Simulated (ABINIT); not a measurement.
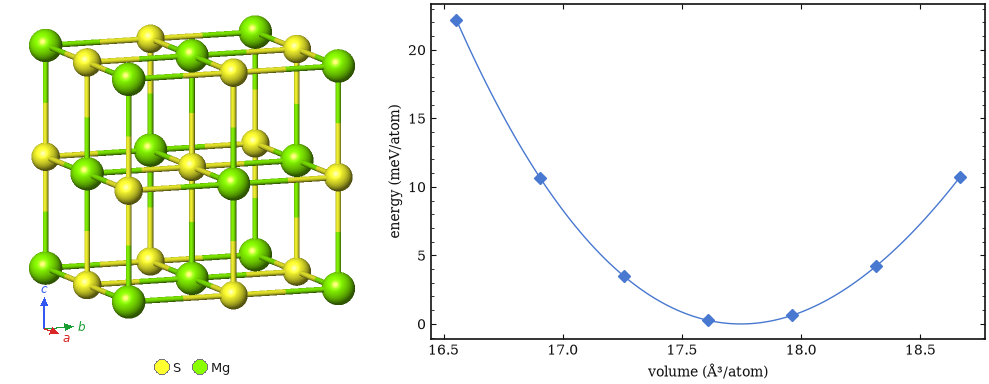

Plotted: energy against volume for MgS, space group Fm-3m (No. 225). The conventional cell is drawn beside the plot.

The given structure:
```yaml
crystal:
  lattice:
    - [0.00000, 2.60165, 2.60165]
    - [2.60165, 0.00000, 2.60165]
    - [2.60165, 2.60165, 0.00000]
  atoms:
    - { symbol: S, position: [0.50000, 0.50000, 0.50000] }
    - { symbol: Mg, position: [0.00000, 0.00000, 0.00000] }
```

Calculation (ABINIT 10.8.3): plane-wave DFT, no spin polarisation; energies at scaled volumes of the given cell, shape and fractions fixed, counted from the fit's minimum, third-order Birch-Murnaghan fit. Level: r2SCAN.

- k mesh: 6×6×6
- occupations: Fermi–Dirac
- smearing width: 0.05 eV
- potentials: SG15 NC PBE v1.2
- wave cutoff: 1361 eV

From this curve and the settings, what does the calculation give for the pressure at the same points?

The pressure falls from 6.28 GPa at volume 16.55 Å³/atom to −3.62 GPa at 18.67 Å³/atom, and changes sign near 17.74 Å³/atom.

```tsv
volume (Å³/atom)	pressure (GPa)
16.55	6.28
16.91	4.19
17.26	2.30
17.61	0.59
17.96	-0.96
18.31	-2.36
18.67	-3.62
```

Limits of the calculation: meta gga on norm conserving file of another functional; pressures at fixed basis lie under the slope of the energies.

A run of the r2SCAN equation of state behind this (2 atoms in its input) took 2.4 min (wall time) on 4 MPI ranks of Arm Neoverse V2. The command was `mpirun --bind-to none -np 4 abinit run.abi > log 2>&1`. The host was shared with other jobs.
